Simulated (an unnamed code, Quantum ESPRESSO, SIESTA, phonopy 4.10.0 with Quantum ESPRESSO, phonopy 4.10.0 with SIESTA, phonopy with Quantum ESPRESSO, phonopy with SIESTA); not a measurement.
# ZnSe (Stilleite): converging finite-displacement phonons

Wanted: convergence of finite-displacement phonons of ZnSe (Stilleite).

Main program and level: Quantum ESPRESSO 7.5; DFT PBE, plane waves, GBRV ultrasoft pseudopotentials (first level).

### Step 1. The structure

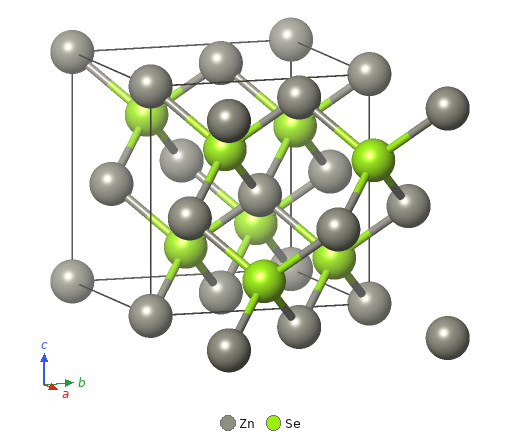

Start, viewed slightly off an axis; zinc grey, selenium green. 2×1×1 cells are drawn. This picture shows the conventional cell, with its axes. Bonds to atoms that aren't drawn are left out. Some periodic images of atoms are drawn too.

### Step 2. A first look

A cheap run with smearing and empty bands tells whether the crystal has a gap, which sets the smearing width and the k meshes later on.

This step: DFT PBE, scalar-relativistic, plane waves, PAW; PAW set soft_1 (unnamed code).

input.yaml

```yaml
crystal:
  lattice:
    - [-2.8338, 0.0, 2.8338]
    - [0.0, 2.8338, 2.8338]
    - [-2.8338, 2.8338, 0.0]
  atoms:
    - { symbol: Zn, position: [0.0, 0.0, 0.0] }
    - { symbol: Se, position: [0.25, 0.25, 0.25] }
kpoints:
  mp_grid: { grid: [6, 6, 6] }
hamiltonian:
  xc: pbe
  pseudopotentials: { kind: paw, paw: { folder: soft_1 } }
scf:
  occupations: { method: gaussian, width: 0.1 }
output:
  forces: true
  stress: true
  eigenvalues: true
```

Started as:

```console
$ dft run input.yaml --threads 4 --pin off --max-ram 9216MiB --backend cpu --events-out ev --progress --plain --runs-dir out
```

Numbers of over 12 decimals in the logs are rounded to 6 here.

Log:

```text
Engine: dft, aarch64-unknown-linux-gnu
Pseudopotentials: kind: paw
Pseudopotential: Zn, paw, valence charge 12, recommended cutoff 420 eV (normal), soft_1/Zn.paw
Pseudopotential: Se, paw, valence charge 16, recommended cutoff 420 eV (normal), soft_1/Se.paw
Functional definition: PBE
  parameter kappa = 0.804
  parameter beta = 0.066725
  exchange = pbe_x(kappa = kappa, mu = beta*pi^2/3)
  correlation = pbe_c(beta = beta)
Crystal: 2 atoms, lattice volume = 45.513 Å³
Basis set: ecut = 420 eV, 893 PW (Γ), exchange–correlation on 54×54×54 points (8 copies of the dense FFT grid, shifted against one another)
Bands: 18, of which v1, the nominal top of the filled ones, is band 14 counted from 1 (13 counted from 0)
Symmetry: 24 space group operations
Space group: F-43m (ITA 216), of the structure as read, at distance tolerance 3.6e-5 Å
k-points: 16 of 216 (time reversal used)
[...]
E_aug_tail   = -0.000658  (compensation charges beyond the density's cutoff)
  E_ewald      = -2720.942845
  E_smearing   = -0.000000  (= −TS)
  E_closure    = 0.000000  (closes the sum)
  Σ components = -8789.532606   (vs F -8789.532606, Δ=0.00e0)
--- Forces (eV/Å), atoms counted from 1 ---
  atom   1  Zn    -0.00000000    -0.00000000    -0.00000000
  atom   2  Se    -0.00000000     0.00000000     0.00000000
  max |Σ_I F_I| component: 3.95e-17 eV/Å
--- Stress (GPa, compression-positive) ---
        2.127641      -0.000000       0.000000
       -0.000000       2.127641       0.000000
        0.000000       0.000000       2.127641
  P = ⅓ Tr σ = 2.1276 GPa (21.276 kbar)
--- Band table (eV; the first three rows and the last of 16) ---
  k-point 0: bands = [... 10 lower, 0.3713, 6.5448, 6.5448, 6.5448, 7.8279, 12.3510, 12.3510, 12.3510]
  k-point 1: bands = [... 10 lower, 0.3695, 4.6398, 6.2920, 6.2920, 9.0899, 12.4158, 12.7532, 12.7532]
  k-point 2: bands = [... 10 lower, 0.3777, 2.4879, 5.8639, 5.8639, 9.2213, 13.0263, 13.0263, 14.1075]
  k-point 15: bands = [... 10 lower, 0.6421, 1.8384, 3.9204, 3.9911, 11.0145, 11.3476, 14.8108, 15.1460]
[key lines of the parts left out:]
SCF converged after 8 iterations
Free energy (F): -8789.532606 eV
Fermi energy:    7.190552 eV
```

It took 0.49 s on 4 threads of Arm Neoverse V2, shared host; peak memory 0.3 GiB.

Worked out from the results:

| Property | Result |
| --- | --- |
| pressure | 2.128 GPa |
| gap on the k-mesh | 1.283 eV |
| volume per atom | 22.76 Å³ |

A gap of 1.3 eV opens on this mesh, so the crystal is taken as an insulator; the start stands at 2.1 GPa.

### Step 3. Relaxing the cell, Quantum ESPRESSO PBE

A level has its own equilibrium cell, which is sought here; levels that aren't relaxed below take the first one's cell. Plane waves with GBRV ultrasoft potentials: the basis doesn't move with the atoms and converges with the cutoff.

This step: DFT PBE, plane waves, GBRV ultrasoft pseudopotentials (Quantum ESPRESSO 7.5).

relax.py

```python
import os
import numpy as np
from ase.io import read, write
from ase.calculators.espresso import Espresso, EspressoProfile
from ase.constraints import FixSymmetry
from ase.optimize import BFGS
from ase.filters import FrechetCellFilter

def calculator(label):
    return Espresso(profile=EspressoProfile(command='mpirun -n 4 pw.x -nk 4', pseudo_dir=os.path.abspath('pseudo')), directory=label,
                    pseudopotentials={'Zn': 'Zn.upf', 'Se': 'Se.upf'}, kpts=(8, 8, 8),
                    input_data=dict(ecutwfc=61.0, ecutrho=366.0, occupations='smearing', smearing='gaussian', degauss=0.002, conv_thr=1e-10,
                                    mixing_beta=0.7, electron_maxstep=200, tprnfor=True, tstress=True))

atoms = read('POSCAR')
atoms.set_constraint(FixSymmetry(atoms, symprec=1e-3))
atoms.calc = calculator('relax')
opt = BFGS(FrechetCellFilter(atoms), trajectory='relax.traj')
if not opt.run(fmax=0.002, steps=80):
    raise RuntimeError('relaxation not converged')
print('cell', atoms.cell.cellpar().round(4), 'volume per atom', round(atoms.get_volume() / len(atoms), 4))
```

POSCAR

```
Zn Se
 1.0000000000000000
    -2.8338000000000001    0.0000000000000000    2.8338000000000001
     0.0000000000000000    2.8338000000000001    2.8338000000000001
    -2.8338000000000001    2.8338000000000001    0.0000000000000000
 Zn  Se 
   1   1
Direct
 -0.0000000000000000  0.0000000000000000 -0.0000000000000000
  0.2500000000000000  0.2500000000000000  0.2500000000000000
```

Started as:

```console
$ python relax.py
```

Log:

```text
[clock times left out]
Step          Energy          fmax
BFGS:    0    -6874.422311        0.312723
BFGS:    1    -6874.426121        0.252268
BFGS:    2    -6874.433521        0.010556
BFGS:    3    -6874.433536        0.000065
cell [ 4.0558  4.0558  4.0558 60.     60.     60.    ] volume per atom 23.5881
```

The steps of the relaxation:

```csv
step,energy less that of the first step (eV),volume (Å³)
1,0.0000,45.51
2,-0.0038,45.82
3,-0.0112,47.12
4,-0.0112,47.18
```

| conventional cell, symmetrised | before | after | change |
| --- | --- | --- | --- |
| a (Å) | 5.668 | 5.736 | +1.2 % |
| b (Å) | 5.668 | 5.736 | +1.2 % |
| c (Å) | 5.668 | 5.736 | +1.2 % |
| volume (Å³/atom) | 22.76 | 23.59 | +3.7 % |

Final coordinates:

```xyz
2
Lattice="-2.8679 0.0000 2.8679 0.0000 2.8679 2.8679 -2.8679 2.8679 0.0000" Properties=species:S:1:pos:R:3 pbc="T T T"
Zn    0.0000    0.0000    0.0000
Se   -1.4340    1.4340    1.4340
```

Numbers from this step:

```
volume per atom : 23.59 Å³
```

The cutoff is raised for this step, since the stress converges more slowly than the forces and a low one would shrink the cell.

### Step 4. Displaced cells, Quantum ESPRESSO PBE (own cell)

At the zone centre all cells move alike, so single atoms of the unit cell are moved, by 0.02 Å along the few directions that symmetry leaves unlike. A plane-wave run of another program serves as the yardstick of the series.

forces.py

```python
import os
import numpy as np
from ase.io import read, write
from ase.calculators.espresso import Espresso, EspressoProfile
from glob import glob

def calculator(label):
    return Espresso(profile=EspressoProfile(command='mpirun -n 4 pw.x -nk 4', pseudo_dir=os.path.abspath('pseudo')), directory=label,
                    pseudopotentials={'Zn': 'Zn.upf', 'Se': 'Se.upf'}, kpts=(8, 8, 8),
                    input_data=dict(ecutwfc=45.0, ecutrho=270.0, occupations='smearing', smearing='gaussian', degauss=0.002, conv_thr=1e-10,
                                    mixing_beta=0.7, electron_maxstep=200, tprnfor=True, tstress=False))

forces = []
for name in sorted(glob('POSCAR-*')):
    atoms = read(name, format='vasp')
    atoms.calc = calculator(name.replace('POSCAR', 'disp'))
    forces.append(atoms.get_forces())
    print(name, 'energy', round(atoms.get_potential_energy(), 6), 'eV  largest force', round(float(abs(forces[-1]).max()), 5), 'eV/A', flush=True)
np.save('forces.npy', np.array(forces))
```

POSCAR

```
Zn Se
 1.0000000000000000
    -2.8679012000000004    0.0000000000000000    2.8679012000000004
     0.0000000000000000    2.8679012000000013    2.8679012000000008
    -2.8679012000000004    2.8679012000000013    0.0000000000000000
 Zn  Se 
   1   1
Direct
 -0.0000000000000000  0.0000000000000000 -0.0000000000000000
  0.2500000000000000  0.2500000000000000  0.2500000000000001
```

displace.py

```python
import phonopy
from phonopy.interface.calculator import read_crystal_structure, write_supercells_with_displacements

cell, info = read_crystal_structure('POSCAR', interface_mode='vasp')
ph = phonopy.Phonopy(cell, supercell_matrix=[1, 1, 1], primitive_matrix='P')
ph.generate_displacements(distance=0.02)
write_supercells_with_displacements('vasp', ph.supercell, ph.supercells_with_displacements)
ph.save('phonopy_disp.yaml')
print(len(ph.supercells_with_displacements), 'displaced supercells of', len(ph.supercell), 'atoms')
```

Started as:

```console
$ python displace.py
$ python forces.py
```

Log:

```text
POSCAR-001 energy -6874.409779 eV  largest force 0.0705 eV/A
POSCAR-002 energy -6874.409779 eV  largest force 0.07051 eV/A
```

Hardware: 4 MPI ranks.

The largest force component is 0.071 eV/Å. The forces are taken at 45 Ry, well under the cutoff of the relaxation, so they carry a larger basis error.

### Step 5. From forces to phonons, Quantum ESPRESSO PBE (own cell)

Forces over shifts give the constants, symmetry fills in the rest, and the drift of the forces is removed so that the acoustic modes vanish at Γ.

phonons.py

```python
import numpy as np
import phonopy

ph = phonopy.load('phonopy_disp.yaml', produce_fc=False, is_nac=False)
f = np.load('forces.npy')
ph.forces = f - f.mean(axis=1, keepdims=True)
ph.produce_force_constants()
ph.symmetrize_force_constants()
ph.run_qpoints([[0, 0, 0]])
print('THz', np.round(ph.qpoints.frequencies[0], 3))
ph.set_irreps([0, 0, 0], degeneracy_tolerance=0.05)
ph.show_irreps()
```

Started as:

```console
$ python phonons.py
```

Log:

```text
THz [-0.    -0.    -0.     5.837  5.837  5.837]

-------------------------------
  Irreducible representations
-------------------------------
q-point: [0. 0. 0.]
Point group: -43m
Point group at q-point: -43m

Original rotation matrices:

     1         2         3         4         5         6
 --------  --------  --------  --------  --------  --------
  1  0  0  -1 -1 -1   0  1  0   0  0  1   0  0  1   1  0  0
  0  1  0   0  0  1   1  0  0  -1 -1 -1  -1 -1 -1   0  1  0
  0  0  1   1  0  0  -1 -1 -1   0  1  0   1  0  0  -1 -1 -1

     7         8         9        10        11        12
 --------  --------  --------  --------  --------  --------
 -1 -1 -1   0  1  0   0  0  1   1  0  0  -1 -1 -1   0  1  0
  0  0  1   1  0  0   0  1  0   0  0  1   1  0  0  -1 -1 -1
  0  1  0   0  0  1  -1 -1 -1   0  1  0   0  0  1   1  0  0

    13        14        15        16        17        18
 --------  --------  --------  --------  --------  --------
  1  0  0  -1 -1 -1   0  1  0   0  0  1  -1 -1 -1   0  1  0
 -1 -1 -1   0  1  0   0  0  1   1  0  0   0  1  0   0  0  1
  0  1  0   0  0  1   1  0  0  -1 -1 -1   1  0  0  -1 -1 -1

    19        20        21        22        23        24
 --------  --------  --------  --------  --------  --------
  0  0  1   1  0  0   0  1  0   0  0  1   1  0  0  -1 -1 -1
  1  0  0  -1 -1 -1  -1 -1 -1   0  1  0   0  0  1   1  0  0
  0  1  0   0  0  1   0  0  1   1  0  0  -1 -1 -1   0  1  0

Transformation matrix:

-0.500  0.000 -0.500
 0.000  0.500  0.500
 0.500  0.500  0.000

Rotation matrices after transformation matrix:

     E        S4        C2        S4        C2        sgd
 --------  --------  --------  --------  --------  --------
  1  0  0   0  1  0  -1  0  0   0 -1  0   1  0  0   0  1  0
  0  1  0  -1  0  0   0 -1  0   1  0  0   0 -1  0   1  0  0
  0  0  1   0  0 -1   0  0  1   0  0 -1   0  0 -1   0  0  1

    C2        sgd       C3        sgd       C3        S4
 --------  --------  --------  --------  --------  --------
 -1  0  0   0 -1  0   0  0  1   0  0 -1   0  0  1   0  0 -1
  0  1  0  -1  0  0   1  0  0   0  1  0  -1  0  0   0 -1  0
  0  0 -1   0  0  1   0  1  0  -1  0  0   0 -1  0   1  0  0

    C3        sgd       C3        S4        C3        S4
 --------  --------  --------  --------  --------  --------
  0  0 -1   0  0  1   0  0 -1   0  0  1   0  1  0  -1  0  0
  1  0  0   0  1  0  -1  0  0   0 -1  0   0  0  1   0  0 -1
  0 -1  0   1  0  0   0  1  0  -1  0  0   1  0  0   0  1  0

    C3        sgd       C3        sgd       C3        S4
 --------  --------  --------  --------  --------  --------
  0 -1  0   1  0  0   0 -1  0   1  0  0   0  1  0  -1  0  0
  0  0  1   0  0 -1   0  0 -1   0  0  1   0  0 -1   0  0  1
 -1  0  0   0 -1  0   1  0  0   0  1  0  -1  0  0   0 -1  0

Character table:

  1 (  -0.000): T2
    ( 3,   0.0) ( 1, 180.0) ( 1, 180.0) ( 1, 180.0) ( 1, 180.0) ( 1,   0.0)
    ( 1, 180.0) ( 1,   0.0) ( 0,   0.0) ( 1,   0.0) ( 0,   0.0) ( 1, 180.0)
    ( 0,   0.0) ( 1,   0.0) ( 0,   0.0) ( 1, 180.0) ( 0,   0.0) ( 1, 180.0)
    ( 0,   0.0) ( 1,   0.0) ( 0,   0.0) ( 1,   0.0) ( 0,   0.0) ( 1, 180.0)

  4 (   5.837): T2
    ( 3,   0.0) ( 1, 180.0) ( 1, 180.0) ( 1, 180.0) ( 1, 180.0) ( 1,   0.0)
    ( 1, 180.0) ( 1,   0.0) ( 0,   0.0) ( 1,   0.0) ( 0,   0.0) ( 1, 180.0)
    ( 0,   0.0) ( 1,   0.0) ( 0,   0.0) ( 1, 180.0) ( 0,   0.0) ( 1, 180.0)
    ( 0,   0.0) ( 1,   0.0) ( 0,   0.0) ( 1,   0.0) ( 0,   0.0) ( 1, 180.0)
```

Worked out from the results:

```yaml
highest_optical_zone_centre_mode_no_lo_to_term: 194.7 cm⁻¹
lowest_optical_zone_centre_mode: 194.7 cm⁻¹
```

No LO-TO term; unit eigenvectors of the mass-weighted matrix. Modes at Γ, with each element's share of the kinetic energy:

```
mode  frequency (cm⁻¹)  symmetry  Zn %  Se %
   1               0.0        T2    45    55
   2               0.0        T2    45    55
   3               0.0        T2    45    55
   4             194.7        T2    55    45
   5             194.7        T2    55    45
   6             194.7        T2    55    45
```

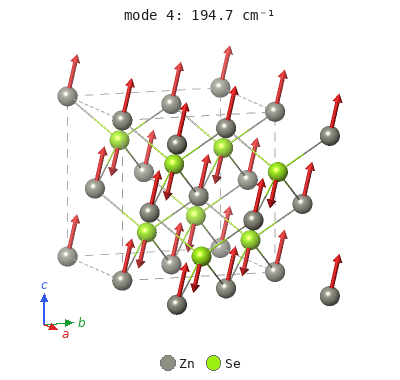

Displacement patterns of mode 4 at Γ; arrows are exaggerated. Bonds to atoms that aren't drawn are left out. 2×1×1 conventional cells are drawn. Some periodic images of atoms are drawn too.

The lowest optical mode at Γ lies at 195 cm⁻¹.

### Step 6. Forces on displaced atoms, shift 0.02 Å

A small shift can drown in the noise of the forces and a large one picks up anharmonic terms, so the shift is scanned. Strictly confined atomic orbitals (TZP) keep the basis small; forces then carry an error of the basis and a ripple from the real-space grid.

This step: DFT PBE, numerical atomic orbitals (TZP), PseudoDojo norm-conserving pseudopotentials converted to PSML (SIESTA 5.4.2).

forces.py

```python
import os
import numpy as np
from ase.io import read, write
from ase.units import Rydberg
from ase.calculators.siesta import Siesta
from ase.calculators.siesta.parameters import Species
from glob import glob

def calculator(label):
    return Siesta(label='siesta', directory=label, command='mpirun -n 4 siesta < PREFIX.fdf > PREFIX.out', xc='PBE', basis_set='TZP',
                  energy_shift=0.005 * Rydberg, mesh_cutoff=800 * Rydberg, spin='non-polarized', pseudo_path=os.path.abspath('pseudo'), symlink_pseudos=True,
                  species=[Species(symbol=e, basis_set='TZP', pseudopotential=e + '.psml') for e in ['Zn', 'Se']],
                  fdf_arguments={'kgrid.MonkhorstPack': ['8 0 0 0.0', '0 8 0 0.0', '0 0 8 0.0'], 'SCF.DM.Tolerance': 1e-6, 'MaxSCFIterations': 200, 'SCF.MustConverge': True,
                                 'ElectronicTemperature': '0.01 eV', 'SCF.Mixer.Weight': 0.2, 'SCF.Mixer.History': 8, 'Diag.ParallelOverK': True,
                                 'Grid.CellSampling': ['0.5 0.5 0.0', '0.5 0.0 0.5', '0.0 0.5 0.5']})

forces = []
for name in sorted(glob('POSCAR-*')):
    atoms = read(name, format='vasp')
    atoms.calc = calculator(name.replace('POSCAR', 'disp'))
    forces.append(atoms.get_forces())
    print(name, 'energy', round(atoms.get_potential_energy(), 6), 'eV  largest force', round(float(abs(forces[-1]).max()), 5), 'eV/A', flush=True)
np.save('forces.npy', np.array(forces))
```

POSCAR is that of step 4.

displace.py is that of step 4.

Started as:

```console
$ python displace.py
$ python forces.py
```

Log:

```text
POSCAR-001 energy -8986.528391 eV  largest force 0.08371 eV/A
POSCAR-002 energy -8986.528378 eV  largest force 0.08337 eV/A
```

Hardware: 4 MPI ranks.

The largest force component is 0.084 eV/Å.

### Step 7. Force constants by phonopy, shift 0.02 Å

phonons.py is that of step 5.

Started as:

```console
$ python phonons.py
```

Log:

```text
THz [-0.     0.     0.     6.336  6.336  6.336]

-------------------------------
  Irreducible representations
-------------------------------
q-point: [0. 0. 0.]
Point group: -43m
Point group at q-point: -43m

Original rotation matrices:

     1         2         3         4         5         6
 --------  --------  --------  --------  --------  --------
  1  0  0  -1 -1 -1   0  1  0   0  0  1   0  0  1   1  0  0
  0  1  0   0  0  1   1  0  0  -1 -1 -1  -1 -1 -1   0  1  0
  0  0  1   1  0  0  -1 -1 -1   0  1  0   1  0  0  -1 -1 -1

     7         8         9        10        11        12
 --------  --------  --------  --------  --------  --------
[...]
13        14        15        16        17        18
 --------  --------  --------  --------  --------  --------
[...]
19        20        21        22        23        24
[...]
Transformation matrix:

-0.500  0.000 -0.500
 0.000  0.500  0.500
 0.500  0.500  0.000

Rotation matrices after transformation matrix:

     E        S4        C2        S4        C2        sgd
[...]
C2        sgd       C3        sgd       C3        S4
[...]
C3        sgd       C3        S4        C3        S4
 --------  --------  --------  --------  --------  --------
[...]
C3        sgd       C3        sgd       C3        S4
 --------  --------  --------  --------  --------  --------
[...]
0  0  1   0  0 -1   0  0 -1   0  0  1   0  0 -1   0  0  1
 -1  0  0   0 -1  0   1  0  0   0  1  0  -1  0  0   0 -1  0

Character table:

  1 (  -0.000): T2
    ( 3,   0.0) ( 1, 180.0) ( 1, 180.0) ( 1, 180.0) ( 1, 180.0) ( 1,   0.0)
    ( 1, 180.0) ( 1,   0.0) ( 0,   0.0) ( 1,   0.0) ( 0,   0.0) ( 1, 180.0)
    ( 0,   0.0) ( 1,   0.0) ( 0,   0.0) ( 1, 180.0) ( 0,   0.0) ( 1, 180.0)
[...]
4 (   6.336): T2
[...]
( 0,   0.0) ( 1,   0.0) ( 0,   0.0) ( 1, 180.0) ( 0,   0.0) ( 1, 180.0)
    ( 0,   0.0) ( 1,   0.0) ( 0,   0.0) ( 1,   0.0) ( 0,   0.0) ( 1, 180.0)
```

The highest optical mode goes from 195 cm⁻¹ in the first run to 211 cm⁻¹ in the same cell.

### Step 8. Side by side: Quantum ESPRESSO PBE GBRV ultrasoft 45 (own cell) and SIESTA PBE TZP, shift 0.02 A

Both runs label their modes, so like is set beside like.

Worked out from the results:

```
root-mean-square difference : 16.64 cm⁻¹
largest difference          : 16.64 cm⁻¹
```

Optical modes, paired by symmetry label. Frequencies side by side, by row:

```csv
q (reciprocal lattice),mode,Quantum ESPRESSO PBE GBRV ultrasoft 45 (own cell) (cm⁻¹),"SIESTA PBE TZP, shift 0.02 A (cm⁻¹)"
0 0 0,4,194.7,211.3
0 0 0,5,194.7,211.3
0 0 0,6,194.7,211.3
```

The largest difference on the solved modes is 16.6 cm⁻¹, 8.5 % of the first level's highest frequency, on a mode that goes from 195 to 211 cm⁻¹.

### Step 9. Forces on displaced atoms, shift 0.001 Å

forces.py is that of step 6.

POSCAR is that of step 6.

displace.py: that of step 6 with these lines changed.

```diff
@@ -5,3 +5,3 @@
 ph = phonopy.Phonopy(cell, supercell_matrix=[1, 1, 1], primitive_matrix='P')
-ph.generate_displacements(distance=0.02)
+ph.generate_displacements(distance=0.001)
 write_supercells_with_displacements('vasp', ph.supercell, ph.supercells_with_displacements)
```

Started as:

```console
$ python displace.py
$ python forces.py
```

Log:

```text
POSCAR-001 energy -8986.529526 eV  largest force 0.00483 eV/A
POSCAR-002 energy -8986.529525 eV  largest force 0.00417 eV/A
```

The largest force components lie between 0.0042 and 0.0048 eV/Å; forces this small want a tight SCF. The forces don't sum to zero: up to 8.7e-4 eV/Å is left over, a ripple of the grid that the frequencies inherit.

(Continued in part 2 of 3.)

[Host names and launcher messages were left out of these logs when they were recorded.]

[Logs are printed without paths, hosts, clocks, repeated set-up lines and the standing remarks that a program may print on its own settings, such as how far it seeks lower states.]

[Hosts, paths, dates, database ids (printed as entryN), source tags and the programs' standing remarks are cut or masked in the printed files.]
